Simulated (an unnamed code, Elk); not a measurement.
# Polarisability and absorbance of two-dimensional HfS2 (model structure), part 2 of 2

Aim: how much light one layer of HfS2 (model structure) absorbs, and at which energies. The cell was made here by substitution or stacking, whether or not such a phase is known. The cell is first relaxed with the unnamed code.

Elk 11.2.3 (patched build); DFT, PBE, all-electron APW+lo, Dirac cores, scalar-relativistic bands, independent-particle optical response without local fields.

So far: Starting point; Relaxation.

### Step 3. Ground state

First the ground state: is it a metal or has it a gap?

This step: DFT, PBE, all-electron APW+lo, Dirac cores, scalar-relativistic bands, ground state (Elk 11.2.3 (patched build)).

The cell differs from the one that the last finished run ended in (c 29.615 → 18.805 Å).

File elk.in:

```
tasks
  0
  120

xctype
  20

nempty
  30

lorbcnd
  .true.

rgkmax
  7.0

swidth
  0.0018375

maxscl
  100

epsengy
  1e-05

sppath
  './'

avec
  6.904740849594 -0.000152105698 0.000000000000
  3.452502152196 5.979604929448 0.000000000000
  0.000000000000 0.000000000000 35.536415065778

atoms
  2
  'Hf.in'
  1
  0.999665981400 0.999665981400 0.500000000000   0.000 0.000 0.000
  'S.in'
  2
  0.332999314733 0.332999314733 0.576812532700   0.000 0.000 0.000
  0.666332648067 0.666332648067 0.423187467300   0.000 0.000 0.000

ngridk
  18 18 1
```

On the command line:

```
> OMP_NUM_THREADS=4 elk
```

Numbers of over 12 decimals in the logs are rounded to 6 here.

The log of the run:

```text
┌─────────────────────────┐
│ Elk code version 11.2.3 │
└─────────────────────────┘

All units are atomic (Hartree, Bohr, etc.)

┌─────────────────────────────────────────────────┐
│ Ground-state run starting from atomic densities │
└─────────────────────────────────────────────────┘

Lattice vectors :
   6.904740850     -0.1521056980E-03   0.000000000
   3.452502152       5.979604929       0.000000000
   0.000000000       0.000000000       35.53641507

Reciprocal lattice vectors :
  0.9099697625     -0.5253980155       0.000000000
  0.2314727938E-04   1.050755939      -0.000000000
  -0.000000000       0.000000000      0.1768097681

Unit cell volume      :    1467.232749
Brillouin zone volume :   0.1690598943

Muffin-tin inner radius fraction :   0.1000000000E-01

Nuclei treated as point charges

Species : 1 (Hf)
 parameters loaded from : Hf.in
 name : hafnium
 nuclear charge    :   -72.00000000
 electronic charge :    72.00000000
 atomic mass :    325367.3659
 muffin-tin radius :    2.677603423
 number of radial points in muffin-tin :   1393
 inner part over the whole radius :   0.9952534851E-02
 number on inner part of muffin-tin    :    998
 approximate nuclear radius :   0.1000320365E-03
 number of mesh points to nuclear radius :    519
 atomic positions (lattice), magnetic fields (Cartesian) :
  1 :   0.00000000  0.00000000  0.00000000    0.00000000  0.00000000  0.00000000

Species : 2 (S)
 parameters loaded from : S.in
 name : sulphur
 nuclear charge    :   -16.00000000
 electronic charge :    16.00000000
 atomic mass :    58450.91931
 muffin-tin radius :    2.103831261
 number of radial points in muffin-tin :    793
 inner part over the whole radius :   0.9833652991E-02
 number on inner part of muffin-tin    :    553
 approximate nuclear radius :   0.6195814986E-04
 number of mesh points to nuclear radius :    251
 atomic positions (lattice), magnetic fields (Cartesian) :
  1 :   0.33333333  0.33333333  0.07681253    0.00000000  0.00000000  0.00000000
  2 :  -0.33333333 -0.33333333 -0.07681253    0.00000000  0.00000000  0.00000000

Total number of atoms per unit cell :    3
Total muffin-tin volume :    158.4233918
 ratio of muffin-tin to unit cell volume :   0.1079742746

Spin treatment :
 spin-unpolarised

Number of Bravais lattice symmetries :   24
Number of crystal symmetries         :   12
Crystal has inversion symmetry
Real symmetric eigensolver will be used

k-point grid :     18    18     1
k-point offset :    0.000000000       0.000000000       0.000000000
k-point set is reduced with full crystal symmetry group
Total number of k-points :       37

Muffin-tin radius times maximum |G+k| :    7.000000000
 using average radius
Maximum |G+k| for APW functions       :    3.049991122
Maximum (1/2)|G+k|²                   :    4.651222922
Maximum |G| for potential and density :    12.00000000
Constant for pseudocharge density :    8
 order of it for each species :   15  15
 order of it for pair densities of each species (exact exchange by exxq0 0: 15) :   13   7
Radial integration step length :    1

G-vector grid sizes :     27    27   140
Number of G-vectors :    42837

Maximum angular momentum used for
 APW functions            :    8
 outer part of muffin-tin :    6
 inner part of muffin-tin :    2

Total nuclear charge    :   -104.0000000
Total core charge       :    66.00000000
Total valence charge    :    38.00000000
Total excess charge     :    0.000000000
Total electronic charge :    104.0000000

Effective Wigner radius, rₛ :    1.498967975

Number of empty states         :     90
Total number of valence states :    110
Total number of core states    :     66

Conduction state local-orbitals added automatically
Third-order local-orbitals added for an l without core states : F
Total number of local-orbitals :    184

Exchange-correlation functional :     20     0     0
 Perdew-Burke-Ernzerhof, Phys. Rev. Lett. 77, 3865 (1996)
 gradient requirement :    1
 generalised gradient approximation (GGA)

Smearing type :    3
 Fermi-Dirac
Smearing width :   0.1837500000E-02
Effective electronic temperature (K) :    580.2366081

Mixing type :    3
 Broyden mixing, J. Phys. A: Math. Gen. 17, L317 (1984)

Kohn-Sham potential initialised from atomic data

┌──────────────────────────────┐
│ Self-consistent loop started │
└──────────────────────────────┘

┌─────────────────┐
│ Loop number : 1 │
└─────────────────┘

Energies :
 Fermi                       :    -0.169012
 sum of occupied eigenvalues :     -9721.7692705473
 electron kinetic            :      17688.569668679
 core electron kinetic       :      17125.684329163
 Coulomb                     :     -33224.094656154
 Coulomb potential           :     -26948.697313729
 nuclear-nuclear             :      2021.8013348531
 electron-nuclear            :     -43548.766913807
 Hartree                     :      8302.8709227992
 Madelung                    :     -19749.745999290
 xc potential                :     -461.64162549725
 exchange                    :     -355.57769487341
 correlation                 :     -5.576024
 electron entropic           :    -0.39213890243183E-11
 total energy                :     -15896.678706171

Density of states at Fermi energy :   0.5447909898E-07
 (states/Hartree/unit cell)

Estimated indirect band gap :   0.8983633763E-01
 from k-point 1 to k-point 10
Estimated direct band gap   :   0.1200080219
 at k-point 6

Charges :
 core                        :    66.00000000
 valence                     :    38.00000000
 interstitial                :    5.282240826
 muffin-tins (core leakage)
  species : 1 (Hf)
   atom 1                    :    69.65716381     (  0.5778041512E-06)
  species : 2 (S)
   atom 1                    :    14.53029768     (  0.1321105243E-03)
   atom 2                    :    14.53029768     (  0.1321105243E-03)
 total in muffin-tins        :    98.71775917
 total calculated charge     :    103.9969155
 total charge                :    104.0000000
 error                       :   0.3084537451E-02

┌─────────────────┐
│ Loop number : 2 │
└─────────────────┘

Energies :
 Fermi                       :    -0.167954
 sum of occupied eigenvalues :     -9721.8543966109
 electron kinetic            :      17688.387192033
 core electron kinetic       :      17125.465865691
 Coulomb                     :     -33224.219058782
 Coulomb potential           :     -26948.376523859
 nuclear-nuclear             :      2021.8013348531
 electron-nuclear            :     -43549.336268323
 Hartree                     :      8303.3158746877
 Madelung                    :     -19750.030796853
 xc potential                :     -461.86506478553
 exchange                    :     -355.58175740010
 correlation                 :     -5.576256
 electron entropic           :    -0.39201611520571E-11
 total energy                :     -15896.989880542

Density of states at Fermi energy :   0.5448381615E-07
 (states/Hartree/unit cell)

Estimated indirect band gap :   0.8894848399E-01
 from k-point 1 to k-point 10
Estimated direct band gap   :   0.1190946685
 at k-point 6

Charges :
 core                        :    66.00000000
 valence                     :    38.00000000
 interstitial                :    5.284741897
 muffin-tins (core leakage)
  species : 1 (Hf)
   atom 1                    :    69.66591633     (  0.5762193922E-06)
  species : 2 (S)
   atom 1                    :    14.52467089     (  0.1322119628E-03)
   atom 2                    :    14.52467089     (  0.1322119628E-03)
 total in muffin-tins        :    98.71525810
 total calculated charge     :    103.9969205
 total charge                :    104.0000000
 error                       :   0.3079517140E-02

RMS change in Kohn-Sham potential (target) :   0.3778029586     (  0.1000000000E-05)
Absolute change in total energy (target)   :   0.3111743706     (  0.1000000000E-04)

[... 14 loops left out ...]

┌──────────────────┐
│ Loop number : 17 │
└──────────────────┘

Energies :
 Fermi                       :    -0.88177715052477E-01
 sum of occupied eigenvalues :     -9719.1090018955
 electron kinetic            :      17691.021174437
 core electron kinetic       :      17124.893551942
 Coulomb                     :     -33226.194244259
 Coulomb potential           :     -26938.382057248
 nuclear-nuclear             :      2021.8013348531
 electron-nuclear            :     -43563.281814710
 Hartree                     :      8315.2862355986
 Madelung                    :     -19757.003215635
 xc potential                :     -471.74811908462
 exchange                    :     -355.63987134170
 correlation                 :     -5.583433
 electron entropic           :    -0.35782758932153E-08
 total energy                :     -15896.396373751

Density of states at Fermi energy :   0.7093974187E-04
 (states/Hartree/unit cell)

Estimated indirect band gap :   0.4834093973E-01
 from k-point 1 to k-point 10
Estimated direct band gap   :   0.7650245088E-01
 at k-point 1

Charges :
 core                        :    66.00000000
 valence                     :    38.00000000
 interstitial                :    5.357693471
 muffin-tins (core leakage)
  species : 1 (Hf)
   atom 1                    :    70.05883751     (  0.5295632732E-06)
  species : 2 (S)
   atom 1                    :    14.29173451     (  0.1342162584E-03)
   atom 2                    :    14.29173451     (  0.1342162584E-03)
 total in muffin-tins        :    98.64230653
 total calculated charge     :    103.9972024
 total charge                :    104.0000000
 error                       :   0.2797573982E-02

RMS change in Kohn-Sham potential (target) :   0.5834645907E-07 (  0.1000000000E-05)
Absolute change in total energy (target)   :   0.3601608114E-05 (  0.1000000000E-04)

Convergence targets achieved

┌──────────────────┐
│ Loop number : 18 │
└──────────────────┘

Energies :
 Fermi                       :    -0.88177733048963E-01
 sum of occupied eigenvalues :     -9719.1090053064
 electron kinetic            :      17691.021171753
 core electron kinetic       :      17124.893549975
 Coulomb                     :     -33226.194244681
 Coulomb potential           :     -26938.382053198
 nuclear-nuclear             :      2021.8013348531
 electron-nuclear            :     -43563.281819621
 Hartree                     :      8315.2862400869
 Madelung                    :     -19757.003218082
 xc potential                :     -471.74812386153
 exchange                    :     -355.63987135792
 correlation                 :     -5.583433
 electron entropic           :    -0.35782811495425E-08
 total energy                :     -15896.396376875

Density of states at Fermi energy :   0.7093985361E-04
 (states/Hartree/unit cell)

Estimated indirect band gap :   0.4834093394E-01
 from k-point 1 to k-point 10
Estimated direct band gap   :   0.7650243852E-01
 at k-point 1

Charges :
 core                        :    66.00000000
 valence                     :    38.00000000
 interstitial                :    5.357693422
 muffin-tins (core leakage)
  species : 1 (Hf)
   atom 1                    :    70.05883761     (  0.5295638630E-06)
  species : 2 (S)
   atom 1                    :    14.29173448     (  0.1342162556E-03)
   atom 2                    :    14.29173448     (  0.1342162556E-03)
 total in muffin-tins        :    98.64230658
 total calculated charge     :    103.9972024
 total charge                :    104.0000000
 error                       :   0.2797574263E-02

┌──────────────────────────────┐
│ Self-consistent loop stopped │
└──────────────────────────────┘

Warning : core states of species 2 leak from the muffin-tin :   0.1342162556E-03

Wrote STATE.OUT
```

This step gave:

| Item | Value |
| --- | --- |
| total energy | -15896 Ha |
| Fermi energy | -2.399 eV |
| DOS at the Fermi level | 2.61e-6 states/eV/cell |
| gap on the k-mesh | 1.315 eV |
| direct gap on the mesh | 2.082 eV |

There is a gap, 1.32 eV on this mesh (points off the mesh can give less), so no carriers' term is needed.

### Step 4. Independent particles

With the density converged, the vertical transitions are summed over the zone.

This step: DFT, PBE, all-electron APW+lo, Dirac cores, scalar-relativistic bands, independent-particle optical response without local fields (Elk 11.2.3 (patched build)).

Changes to elk.in since step 3:

```diff
@@ -1,4 +1,7 @@
 tasks
-  0
-  120
+  121
+
+optcomp
+  1 1
+  3 3
 
@@ -17,9 +20,7 @@
 swidth
-  0.0018375
+  0.0036749
 
-maxscl
-  100
-
-epsengy
-  1e-05
+wplot
+  400 100 0
+  0.0 0.55124
```

On the command line:

```
> OMP_NUM_THREADS=4 elk
```

The log of the run:

```text
┌─────────────────────────────────┐
│ Elk code version 11.2.3 started │
└─────────────────────────────────┘

Info(readinput): the functional depends on the density's gradient
 muffin-tin radial points multiplied by    2.00000
 (not where nrmtscf is given)

┌────────────────────┐
│ Current task : 121 │
└────────────────────┘
Info(checkmt): changed muffin-tin radius of species 1 (Hf) from   2.8000 to   2.6776
Info(checkmt): changed muffin-tin radius of species 2 (S) from   2.2000 to   2.1038

Info(findsymcrys): atomic basis shift (lattice) :
  0.3340186000E-03  0.3340186000E-03  0.5000000000
See GEOMETRY.OUT for new atomic positions

Info(dielectric):
 dielectric tensor written to EPSILON_ij.OUT
 optical conductivity written to SIGMA_ij.OUT
 for components
  i = 1, j = 1
  i = 3, j = 3

┌──────────────────┐
│ Elk code stopped │
└──────────────────┘
```

Numbers from this step:

| Quantity | Value |
| --- | --- |
| static polarisability along x | 4.494 Å |
| strongest absorbance peak | 6.126 eV |
| peak absorbance | 16.47 % |

The absorbance of the free sheet, E ∥ x has structure finer than the step of the table below, so its rows give means over 1 eV, whole bins alone (the curve runs from 0 to 15.0 eV). Peaks (eV: height): 2.8: 15.5, 3.4: 7.16, 5.4: 14.7, 6.1: 16.4, 9.8: 11.4, 13.2: 8.26.

Values under the direct gap are tails of Lorentzian lines. Table of absorbance of the free sheet, E ∥ x by photon energy; means over each step:

| photon energy (eV) | absorbance of the free sheet, E ∥ x (%) |
| --- | --- |
| 1 | 0.0908 |
| 2 | 4.08 |
| 3 | 9.60 |
| 4 | 4.03 |
| 5 | 8.78 |
| 6 | 14.5 |
| 7 | 13.2 |
| 8 | 9.77 |
| 9 | 9.83 |
| 10 | 9.69 |
| 11 | 6.45 |
| 12 | 6.81 |
| 13 | 7.10 |
| 14 | 6.41 |

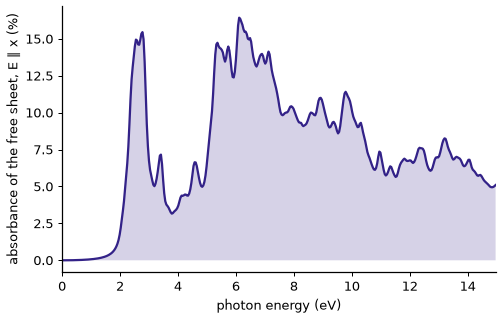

Absorbance of the free sheet, E ∥ x against photon energy.

The Im polarisability per area, E ∥ x has structure finer than the step of the table below, so its rows give means over 1 eV, whole bins alone (the curve runs from 0 to 15.0 eV). Peaks (eV: height): 2.5: 10.9, 5.4: 5.11, 6.1: 5.10.

Values under the direct gap are tails of Lorentzian lines. The Im polarisability per area, E ∥ x by photon energy; means over each step:

| photon energy (eV) | Im polarisability per area, E ∥ x (Å) |
| --- | --- |
| 1 | 0.125 |
| 2 | 3.12 |
| 3 | 6.01 |
| 4 | 1.65 |
| 5 | 3.04 |
| 6 | 4.49 |
| 7 | 3.45 |
| 8 | 2.14 |
| 9 | 1.91 |
| 10 | 1.70 |
| 11 | 0.989 |
| 12 | 0.958 |
| 13 | 0.925 |
| 14 | 0.772 |

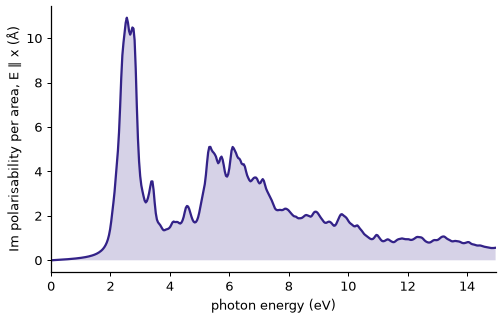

Im polarisability per area, E ∥ x against photon energy.

The Re polarisability per area, E ∥ x by photon energy:

| photon energy (eV) | Re polarisability per area, E ∥ x (Å) |
| --- | --- |
| 0 | 4.49 |
| 2 | 8.51 |
| 4 | 1.63 |
| 6 | 1.56 |
| 8 | -1.04 |
| 10 | -1.26 |
| 12 | -0.723 |
| 14 | -0.833 |

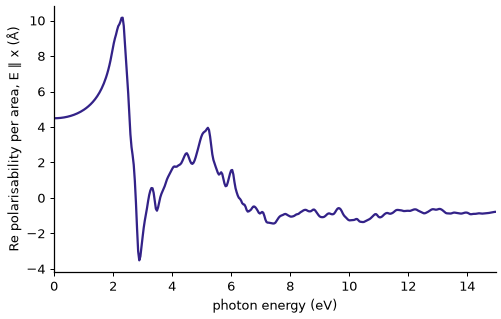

Re polarisability per area, E ∥ x against photon energy.

### Step 5. Summary of results

```json
{
  "static polarisability along x": "4.49 Å",
  "strongest absorbance peak": "6.13 eV",
  "peak absorbance": "16.5 %"
}
```

**Reading.** At this level (PBE, independent particles) the HfS2 sheet has a static in-plane polarisability of 4.49 Å and absorbs 6.6 % of green light at normal incidence. In the base run the highest peak of the absorbance is 16.5 % of normally incident light, at 6.13 eV (E ∥ x, up to 15 eV). On the mesh the gap is 1.32 eV and the least direct gap 2.08 eV, so on this mesh the band edges lie at different points. Excitons and phonon-assisted transitions are missing, and so are local fields; PBE gaps are as a rule too small, which pulls the onset down and the polarisability up. Spin-orbit coupling is left out although heavy atoms are present. The sum runs over mesh points, so small or evenly spaced maxima can still be ripples of the mesh. In the base run the cell is 18.8 Å high, and the in-plane polarisability is (ε − 1) times that height over 4π; a run in another cell uses its own height. Besides steps told in other documents, this task had 3 steps that ran out of time; those not told in a step above aren't shown.

[Machine, clock and banner lines and Python warnings are left out of the logs.]

[Logs are printed without paths, hosts, clocks, repeated set-up lines and the standing remarks that a program may print on its own settings, such as how far it seeks lower states.]

[Hosts, paths, dates, database ids (printed as entryN), source tags and the programs' standing remarks are cut or masked in the printed files.]
